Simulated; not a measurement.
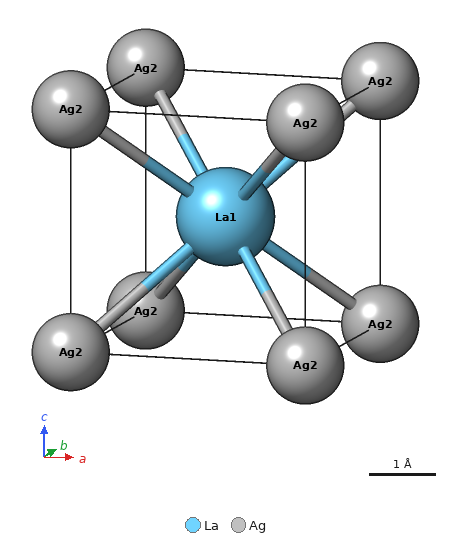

Fig. 1: The structure as given in the input (ball-and-stick view of the cell of the calculation, seen slightly off an axis; atoms are numbered from 1 in the order of the input). An atom can appear more than once, as a periodic image.

## LaAg: phonon calculation (part 1 of 2)

The run: phonon calculation of LaAg (2 atoms in the cell). Method and program: DFT, PBEsol, PAW with the program's default frozen-core files, scalar-relativistic; harmonic phonons by finite displacements, no spin polarisation.

The structure derives from a Materials Project entry. It belongs to a series of runs on one base structure; here: PAW files in place of LAPW. Figures and captions count atoms from 1; the log counts them from 0 in places.

Output
```
Engine: dft, aarch64-unknown-linux-gnu
Pseudopotentials: kind: paw
Pseudopotential: La, paw, valence charge 11, recommended cutoff 420 eV (normal), La.paw
Pseudopotential: Ag, paw, valence charge 19, recommended cutoff 420 eV (normal), Ag.paw
Functional definition: PBEsol
  exchange = pbesol_x
  correlation = pbesol_c
Crystal: 4 atoms, lattice volume = 105.796 Å³
Basis set: ecut = 420 eV, 2065 PW (Γ), exchange–correlation on 54×108×54 points (8 copies of the dense FFT grid, shifted against one another)
Bands: 38, of which v1, the nominal top of the filled ones, is band 30 counted from 1 (29 counted from 0)
Symmetry: 16 space group operations
k-points: 108 of 500
Non-local potential: La, projectors of the file, l = 0: 3, l = 1: 2, l = 2: 2, l = 3: 3
Non-local potential: Ag, projectors of the file, l = 0: 3, l = 1: 2, l = 2: 2, l = 3: 1
PAW form: soft (Blöchl's): semilocal exchange-correlation on the pseudo side does not see the compensation charge
PAW frozen core: La, regenerated for the run's functional, and the local potential with it (the file was generated under x = pbe(κ = 0.804, μ = 0.2195149727645171), c = pbe(β = 0.06672455060314922))
PAW frozen core: Ag, regenerated for the run's functional, and the local potential with it (the file was generated under x = pbe(κ = 0.804, μ = 0.2195149727645171), c = pbe(β = 0.06672455060314922))
PAW one-centre angular grid: La, 590 points (default); XC on 64 Gauss nodes
PAW one-centre angular grid: Ag, 590 points (default); XC on 64 Gauss nodes
Initial density: handed on by an earlier stage of this run
Initial wavefunctions: those handed on with the density
Functional: x = pbesol(κ = 0.804, μ = 0.12345679012345678), c = pbesol(β = 0.046)
SCF iter   1: F=—  HF=-27367.945250 eV  |F-HF|=—  |Δ(HF+E_count)|=         —  Δρ=1.78e-7  dr2=2.45e-11  ethr=1.04e-12  ⟨swp⟩=11.8  Hψ=16954  notcnv=0
preconditioner: auto → Kerker (q_TF=auto, 2.482 Å⁻¹)  [metal: Δε(μ)=0.017 eV  Ē_g=8.911 eV  σ=0.050 eV  W_gap=0.08  n_scr=28 (ndim 8)  ℏωp=22.8 eV  f_vac=0.000  D(μ)=5.29/eV (n_scr^D=46)]
SCF iter   2: F=-27367.945250 eV  HF=-27367.945250 eV  |F-HF|=7.28e-12  |Δ(HF+E_count)|=  3.64e-12  Δρ=1.10e-7  dr2=9.22e-12  ethr=1.00e-12  ⟨swp⟩=3.2  Hψ=11124  notcnv=0
SCF 1 converged in 2 iterations: F = -27367.945250 eV  dr2 = 9.22e-12
  greatest PAW one-centre occupation: 1.001 electrons in one spin orbital (limit 2), on the Ag atom at site 3 (counted from 0), in its partial waves of l = 0
Crystal: 2 atoms, lattice volume = 52.898 Å³
Basis set: ecut = 420 eV, 1021 PW (Γ), exchange–correlation on 54×54×54 points (8 copies of the dense FFT grid, shifted against one another)
Bands: 19, of which v1, the nominal top of the filled ones, is band 15 counted from 1 (14 counted from 0)
k-points: 126 of 1000
Initial density: read from a saved state, or passed on in memory by an earlier SCF of this step, an earlier step, the calling program or the single point that the run made first
Initial wavefunctions: pseudopotential atomic-orbital guess
iter 1 solved again at ethr=8.60e-9 eV; its pass at ethr=3.10e-3 eV (dr2=2.58e-6 eV) is discarded
SCF iter   1: F=—  HF=-13683.972619 eV  |F-HF|=—  |Δ(HF+E_count)|=         —  Δρ=3.54e-7  dr2=1.82e-11  ethr=8.60e-9  ⟨swp⟩=4.0  Hψ=18362  notcnv=0
eigensolver tolerance schedule: the retry pair's looser diagonalisation over-reported the residual by 141782.53 of it (diagonalisation noise at 0.65 of the residual, at the tolerance the schedule requests for it); recorded, not acted on — ethr = c·dr2/N_el stays at c = 1.0e-1
preconditioner: auto → Kerker (q_TF=auto, 2.482 Å⁻¹)  [metal: Δε(μ)=0.017 eV  Ē_g=8.912 eV  σ=0.050 eV  W_gap=0.08  n_scr=18 (ndim 8)  ℏωp=22.8 eV  f_vac=0.000  D(μ)=2.65/eV (n_scr^D=26)]
SCF iter   2: F=-13683.972625 eV  HF=-13683.972625 eV  |F-HF|=0.00e0  |Δ(HF+E_count)|=   6.36e-6  Δρ=1.86e-7  dr2=6.30e-12  ethr=1.00e-12  ⟨swp⟩=6.5  Hψ=9233  notcnv=0
SCF 2 converged in 2 iterations: F = -13683.972625 eV  dr2 = 6.30e-12
  greatest PAW one-centre occupation: 1.001 electrons in one spin orbital (limit 2), on the Ag atom at site 1 (counted from 0), in its partial waves of l = 0
phonons: the bands overlap, so this run is a metal and interpolates without the dipole-dipole term. If the crystal is really an insulator or semiconductor, its LO-TO splitting is missing
Symmetry: 1 space group operations
k-points: 252 of 500 (time reversal used)
iter 1 solved again at ethr=3.77e-7 eV; its pass at ethr=3.10e-3 eV (dr2=2.26e-4 eV) is discarded
SCF iter   1: F=—  HF=-27367.945247 eV  |F-HF|=—  |Δ(HF+E_count)|=         —  Δρ=1.70e-4  dr2=3.66e-5  ethr=3.77e-7  ⟨swp⟩=2.0  Hψ=51076  notcnv=0
SCF iter   2: F=—  HF=-27367.945251 eV  |F-HF|=—  |Δ(HF+E_count)|=   3.91e-6  Δρ=9.15e-5  dr2=9.10e-6  ethr=6.10e-8  ⟨swp⟩=2.5  Hψ=16695  notcnv=0
SCF iter   3: F=—  HF=-27367.945246 eV  |F-HF|=—  |Δ(HF+E_count)|=   5.14e-6  Δρ=1.79e-5  dr2=1.81e-7  ethr=1.52e-8  ⟨swp⟩=2.0  Hψ=13554  notcnv=0
SCF iter   4: F=—  HF=-27367.945243 eV  |F-HF|=—  |Δ(HF+E_count)|=   2.97e-6  Δρ=3.91e-6  dr2=3.03e-8  ethr=3.01e-10  ⟨swp⟩=2.3  Hψ=17102  notcnv=0
SCF iter   5: F=—  HF=-27367.945243 eV  |F-HF|=—  |Δ(HF+E_count)|=   4.22e-9  Δρ=1.81e-6  dr2=3.95e-9  ethr=5.05e-11  ⟨swp⟩=2.0  Hψ=12749  notcnv=0
SCF iter   6: F=—  HF=-27367.945243 eV  |F-HF|=—  |Δ(HF+E_count)|=  3.49e-10  Δρ=1.02e-6  dr2=1.07e-9  ethr=6.58e-12  ⟨swp⟩=2.3  Hψ=17198  notcnv=0
SCF iter   7: F=—  HF=-27367.945243 eV  |F-HF|=—  |Δ(HF+E_count)|=  2.55e-10  Δρ=2.88e-7  dr2=9.47e-11  ethr=1.79e-12  ⟨swp⟩=2.1  Hψ=14171  notcnv=0
SCF iter   8: F=-27367.945243 eV  HF=-27367.945243 eV  |F-HF|=0.00e0  |Δ(HF+E_count)|=  7.28e-12  Δρ=5.08e-8  dr2=2.98e-12  ethr=1.00e-12  ⟨swp⟩=5.4  Hψ=50976  notcnv=0
SCF 3 converged in 8 iterations: F = -27367.945243 eV  dr2 = 2.98e-12
iter 1 solved again at ethr=5.31e-8 eV; its pass at ethr=3.10e-3 eV (dr2=3.19e-5 eV) is discarded
SCF iter   1: F=—  HF=-27367.945242 eV  |F-HF|=—  |Δ(HF+E_count)|=         —  Δρ=8.32e-5  dr2=3.73e-5  ethr=5.31e-8  ⟨swp⟩=2.1  Hψ=50679  notcnv=0
SCF iter   2: F=—  HF=-27367.945252 eV  |F-HF|=—  |Δ(HF+E_count)|=   9.38e-6  Δρ=4.91e-5  dr2=1.61e-5  ethr=5.31e-8  ⟨swp⟩=1.1  Hψ=9605  notcnv=0
SCF iter   3: F=—  HF=-27367.945248 eV  |F-HF|=—  |Δ(HF+E_count)|=   4.12e-6  Δρ=8.71e-6  dr2=2.49e-7  ethr=2.68e-8  ⟨swp⟩=2.0  Hψ=10651  notcnv=0
SCF iter   4: F=—  HF=-27367.945242 eV  |F-HF|=—  |Δ(HF+E_count)|=   5.59e-6  Δρ=5.07e-6  dr2=3.69e-8  ethr=4.14e-10  ⟨swp⟩=2.0  Hψ=15366  notcnv=0
SCF iter   5: F=—  HF=-27367.945242 eV  |F-HF|=—  |Δ(HF+E_count)|=   5.45e-9  Δρ=1.43e-6  dr2=1.57e-9  ethr=6.14e-11  ⟨swp⟩=2.0  Hψ=13797  notcnv=0
SCF iter   6: F=—  HF=-27367.945242 eV  |F-HF|=—  |Δ(HF+E_count)|=  1.78e-10  Δρ=3.07e-7  dr2=1.14e-10  ethr=2.62e-12  ⟨swp⟩=2.0  Hψ=16686  notcnv=0
SCF iter   7: F=—  HF=-27367.945242 eV  |F-HF|=—  |Δ(HF+E_count)|=  1.46e-11  Δρ=8.87e-8  dr2=7.86e-12  ethr=1.00e-12  ⟨swp⟩=1.0  Hψ=9582  notcnv=0
SCF iter   8: F=-27367.945242 eV  HF=-27367.945242 eV  |F-HF|=3.64e-12  |Δ(HF+E_count)|=  1.09e-11  Δρ=2.39e-8  dr2=7.09e-13  ethr=1.00e-12  ⟨swp⟩=6.0  Hψ=44498  notcnv=0
SCF 4 converged in 8 iterations: F = -27367.945242 eV  dr2 = 7.09e-13
Basis set: ecut = 420 eV, 2045 PW (Γ), FFT grids on a1, a2+a3, a3, exchange–correlation on 54×72×72 points (8 copies of the dense FFT grid, shifted against one another)
SCF iter   1: F=—  HF=-27367.945250 eV  |F-HF|=—  |Δ(HF+E_count)|=         —  Δρ=1.78e-7  dr2=2.45e-11  ethr=1.04e-12  ⟨swp⟩=11.2  Hψ=16751  notcnv=0
preconditioner: auto → Kerker (q_TF=auto, 2.482 Å⁻¹)  [metal: Δε(μ)=0.017 eV  Ē_g=8.912 eV  σ=0.050 eV  W_gap=0.08  n_scr=30 (ndim 8)  ℏωp=22.8 eV  f_vac=0.000  D(μ)=5.29/eV (n_scr^D=46)]
SCF iter   2: F=-27367.945250 eV  HF=-27367.945250 eV  |F-HF|=0.00e0  |Δ(HF+E_count)|=  3.64e-12  Δρ=1.10e-7  dr2=9.22e-12  ethr=1.00e-12  ⟨swp⟩=3.2  Hψ=11125  notcnv=0
SCF 5 converged in 2 iterations: F = -27367.945250 eV  dr2 = 9.22e-12
iter 1 solved again at ethr=3.59e-7 eV; its pass at ethr=3.10e-3 eV (dr2=2.15e-4 eV) is discarded
SCF iter   1: F=—  HF=-27367.945242 eV  |F-HF|=—  |Δ(HF+E_count)|=         —  Δρ=1.69e-4  dr2=3.17e-5  ethr=3.59e-7  ⟨swp⟩=2.0  Hψ=50476  notcnv=0
SCF iter   2: F=—  HF=-27367.945250 eV  |F-HF|=—  |Δ(HF+E_count)|=   8.23e-6  Δρ=9.18e-5  dr2=8.33e-6  ethr=5.28e-8  ⟨swp⟩=2.4  Hψ=15999  notcnv=0
SCF iter   3: F=—  HF=-27367.945247 eV  |F-HF|=—  |Δ(HF+E_count)|=   3.13e-6  Δρ=1.79e-5  dr2=2.47e-7  ethr=1.39e-8  ⟨swp⟩=2.0  Hψ=13972  notcnv=0
SCF iter   4: F=—  HF=-27367.945244 eV  |F-HF|=—  |Δ(HF+E_count)|=   2.74e-6  Δρ=5.01e-6  dr2=2.55e-8  ethr=4.12e-10  ⟨swp⟩=2.1  Hψ=15660  notcnv=0
SCF iter   5: F=—  HF=-27367.945244 eV  |F-HF|=—  |Δ(HF+E_count)|=   5.99e-9  Δρ=1.95e-6  dr2=5.39e-9  ethr=4.24e-11  ⟨swp⟩=2.0  Hψ=16929  notcnv=0
SCF iter   6: F=—  HF=-27367.945244 eV  |F-HF|=—  |Δ(HF+E_count)|=   1.04e-9  Δρ=8.81e-7  dr2=9.25e-10  ethr=8.98e-12  ⟨swp⟩=2.0  Hψ=14524  notcnv=0
SCF iter   7: F=—  HF=-27367.945244 eV  |F-HF|=—  |Δ(HF+E_count)|=  2.29e-10  Δρ=1.11e-7  dr2=1.53e-11  ethr=1.54e-12  ⟨swp⟩=2.0  Hψ=14296  notcnv=0
SCF iter   8: F=-27367.945244 eV  HF=-27367.945244 eV  |F-HF|=7.28e-12  |Δ(HF+E_count)|=    0.00e0  Δρ=3.15e-8  dr2=1.15e-12  ethr=1.00e-12  ⟨swp⟩=6.5  Hψ=45512  notcnv=0
SCF 6 converged in 8 iterations: F = -27367.945244 eV  dr2 = 1.15e-12
iter 1 solved again at ethr=4.47e-8 eV; its pass at ethr=3.10e-3 eV (dr2=2.68e-5 eV) is discarded
SCF iter   1: F=—  HF=-27367.945235 eV  |F-HF|=—  |Δ(HF+E_count)|=         —  Δρ=9.54e-5  dr2=3.30e-5  ethr=4.47e-8  ⟨swp⟩=2.1  Hψ=49777  notcnv=0
SCF iter   2: F=—  HF=-27367.945248 eV  |F-HF|=—  |Δ(HF+E_count)|=   1.36e-5  Δρ=5.43e-5  dr2=1.22e-5  ethr=4.47e-8  ⟨swp⟩=1.1  Hψ=9645  notcnv=0
SCF iter   3: F=—  HF=-27367.945243 eV  |F-HF|=—  |Δ(HF+E_count)|=   4.79e-6  Δρ=1.02e-5  dr2=3.51e-7  ethr=2.03e-8  ⟨swp⟩=2.0  Hψ=13167  notcnv=0
SCF iter   4: F=—  HF=-27367.945242 eV  |F-HF|=—  |Δ(HF+E_count)|=   1.48e-6  Δρ=2.70e-6  dr2=7.84e-9  ethr=5.85e-10  ⟨swp⟩=2.0  Hψ=15150  notcnv=0
SCF iter   5: F=—  HF=-27367.945242 eV  |F-HF|=—  |Δ(HF+E_count)|=  2.91e-11  Δρ=7.65e-7  dr2=7.61e-10  ethr=1.31e-11  ⟨swp⟩=2.1  Hψ=16340  notcnv=0
SCF iter   6: F=—  HF=-27367.945242 eV  |F-HF|=—  |Δ(HF+E_count)|=  1.46e-11  Δρ=5.75e-7  dr2=3.25e-10  ethr=1.27e-12  ⟨swp⟩=2.0  Hψ=16910  notcnv=0
SCF iter   7: F=—  HF=-27367.945242 eV  |F-HF|=—  |Δ(HF+E_count)|=  6.55e-11  Δρ=1.16e-7  dr2=1.19e-11  ethr=1.00e-12  ⟨swp⟩=2.0  Hψ=12117  notcnv=0
SCF iter   8: F=-27367.945242 eV  HF=-27367.945242 eV  |F-HF|=7.28e-12  |Δ(HF+E_count)|=    0.00e0  Δρ=2.26e-8  dr2=7.09e-13  ethr=1.00e-12  ⟨swp⟩=6.0  Hψ=45014  notcnv=0
SCF 7 converged in 8 iterations: F = -27367.945242 eV  dr2 = 7.09e-13
Basis set: ecut = 420 eV, 2045 PW (Γ), FFT grids on a1, a1+a2, a3, exchange–correlation on 72×72×54 points (8 copies of the dense FFT grid, shifted against one another)
Symmetry: 32 space group operations
k-points: 72 of 500
SCF iter   1: F=—  HF=-27367.945250 eV  |F-HF|=—  |Δ(HF+E_count)|=         —  Δρ=1.83e-7  dr2=2.61e-11  ethr=1.04e-12  ⟨swp⟩=10.9  Hψ=11109  notcnv=0
SCF iter   2: F=-27367.945250 eV  HF=-27367.945250 eV  |F-HF|=7.28e-12  |Δ(HF+E_count)|=    0.00e0  Δρ=1.13e-7  dr2=9.84e-12  ethr=1.00e-12  ⟨swp⟩=3.3  Hψ=7419  notcnv=0
SCF 8 converged in 2 iterations: F = -27367.945250 eV  dr2 = 9.84e-12
Symmetry: 2 space group operations
k-points: 156 of 500 (time reversal used)
iter 1 solved again at ethr=3.59e-7 eV; its pass at ethr=3.10e-3 eV (dr2=2.16e-4 eV) is discarded
SCF iter   1: F=—  HF=-27367.945235 eV  |F-HF|=—  |Δ(HF+E_count)|=         —  Δρ=1.69e-4  dr2=3.17e-5  ethr=3.59e-7  ⟨swp⟩=2.1  Hψ=30794  notcnv=0
SCF iter   2: F=—  HF=-27367.945245 eV  |F-HF|=—  |Δ(HF+E_count)|=   9.91e-6  Δρ=9.17e-5  dr2=8.33e-6  ethr=5.28e-8  ⟨swp⟩=2.3  Hψ=9580  notcnv=0
SCF iter   3: F=—  HF=-27367.945248 eV  |F-HF|=—  |Δ(HF+E_count)|=   3.11e-6  Δρ=1.80e-5  dr2=2.48e-7  ethr=1.39e-8  ⟨swp⟩=2.0  Hψ=9163  notcnv=0
SCF iter   4: F=—  HF=-27367.945244 eV  |F-HF|=—  |Δ(HF+E_count)|=   3.93e-6  Δρ=5.13e-6  dr2=2.60e-8  ethr=4.14e-10  ⟨swp⟩=2.0  Hψ=9837  notcnv=0
SCF iter   5: F=—  HF=-27367.945244 eV  |F-HF|=—  |Δ(HF+E_count)|=   6.13e-9  Δρ=1.96e-6  dr2=5.44e-9  ethr=4.33e-11  ⟨swp⟩=2.0  Hψ=10444  notcnv=0
SCF iter   6: F=—  HF=-27367.945244 eV  |F-HF|=—  |Δ(HF+E_count)|=  9.90e-10  Δρ=9.46e-7  dr2=1.05e-9  ethr=9.06e-12  ⟨swp⟩=2.0  Hψ=9221  notcnv=0
SCF iter   7: F=—  HF=-27367.945244 eV  |F-HF|=—  |Δ(HF+E_count)|=  2.66e-10  Δρ=1.21e-7  dr2=1.74e-11  ethr=1.74e-12  ⟨swp⟩=2.0  Hψ=8835  notcnv=0
SCF iter   8: F=-27367.945244 eV  HF=-27367.945244 eV  |F-HF|=3.64e-12  |Δ(HF+E_count)|=  1.09e-11  Δρ=3.22e-8  dr2=1.21e-12  ethr=1.00e-12  ⟨swp⟩=6.4  Hψ=28248  notcnv=0
SCF 9 converged in 8 iterations: F = -27367.945244 eV  dr2 = 1.21e-12
iter 1 solved again at ethr=4.45e-8 eV; its pass at ethr=3.10e-3 eV (dr2=2.67e-5 eV) is discarded
SCF iter   1: F=—  HF=-27367.945240 eV  |F-HF|=—  |Δ(HF+E_count)|=         —  Δρ=9.54e-5  dr2=3.29e-5  ethr=4.45e-8  ⟨swp⟩=2.2  Hψ=30621  notcnv=0
SCF iter   2: F=—  HF=-27367.945255 eV  |F-HF|=—  |Δ(HF+E_count)|=   1.53e-5  Δρ=5.43e-5  dr2=1.22e-5  ethr=4.45e-8  ⟨swp⟩=1.2  Hψ=5966  notcnv=0
SCF iter   3: F=—  HF=-27367.945249 eV  |F-HF|=—  |Δ(HF+E_count)|=   6.52e-6  Δρ=1.02e-5  dr2=3.49e-7  ethr=2.03e-8  ⟨swp⟩=2.0  Hψ=8148  notcnv=0
SCF iter   4: F=—  HF=-27367.945242 eV  |F-HF|=—  |Δ(HF+E_count)|=   6.99e-6  Δρ=2.70e-6  dr2=7.67e-9  ethr=5.82e-10  ⟨swp⟩=2.0  Hψ=9320  notcnv=0
SCF iter   5: F=—  HF=-27367.945242 eV  |F-HF|=—  |Δ(HF+E_count)|=  7.28e-12  Δρ=7.33e-7  dr2=7.21e-10  ethr=1.28e-11  ⟨swp⟩=2.1  Hψ=10030  notcnv=0
SCF iter   6: F=—  HF=-27367.945242 eV  |F-HF|=—  |Δ(HF+E_count)|=  2.91e-11  Δρ=5.36e-7  dr2=2.83e-10  ethr=1.20e-12  ⟨swp⟩=2.0  Hψ=10474  notcnv=0
SCF iter   7: F=—  HF=-27367.945242 eV  |F-HF|=—  |Δ(HF+E_count)|=  6.18e-11  Δρ=1.16e-7  dr2=1.18e-11  ethr=1.00e-12  ⟨swp⟩=2.0  Hψ=7504  notcnv=0
SCF iter   8: F=-27367.945242 eV  HF=-27367.945242 eV  |F-HF|=0.00e0  |Δ(HF+E_count)|=  3.64e-12  Δρ=2.24e-8  dr2=6.67e-13  ethr=1.00e-12  ⟨swp⟩=5.9  Hψ=27250  notcnv=0
SCF 10 converged in 8 iterations: F = -27367.945242 eV  dr2 = 6.67e-13
Basis set: ecut = 420 eV, 2065 PW (Γ), exchange–correlation on 54×54×108 points (8 copies of the dense FFT grid, shifted against one another)
k-points: 63 of 500
SCF iter   1: F=—  HF=-27367.945250 eV  |F-HF|=—  |Δ(HF+E_count)|=         —  Δρ=1.83e-7  dr2=2.61e-11  ethr=1.04e-12  ⟨swp⟩=11.4  Hψ=9829  notcnv=0
SCF iter   2: F=-27367.945250 eV  HF=-27367.945250 eV  |F-HF|=3.64e-12  |Δ(HF+E_count)|=  3.64e-12  Δρ=1.13e-7  dr2=9.84e-12  ethr=1.00e-12  ⟨swp⟩=3.3  Hψ=6494  notcnv=0
SCF 11 converged in 2 iterations: F = -27367.945250 eV  dr2 = 9.84e-12
k-points: 141 of 500 (time reversal used)
iter 1 solved again at ethr=3.78e-7 eV; its pass at ethr=3.10e-3 eV (dr2=2.27e-4 eV) is discarded
```

Run time: the PBEsol phonon run behind this needed 17 min of wall time on one thread of Arm Neoverse V1, with a peak memory of 1 GiB. Command: `dft run input.yaml --threads 1 --pin off --max-ram 3072MiB --backend cpu --events-out ev --progress --plain --runs-dir out`. The host was shared, and the program was a development build.
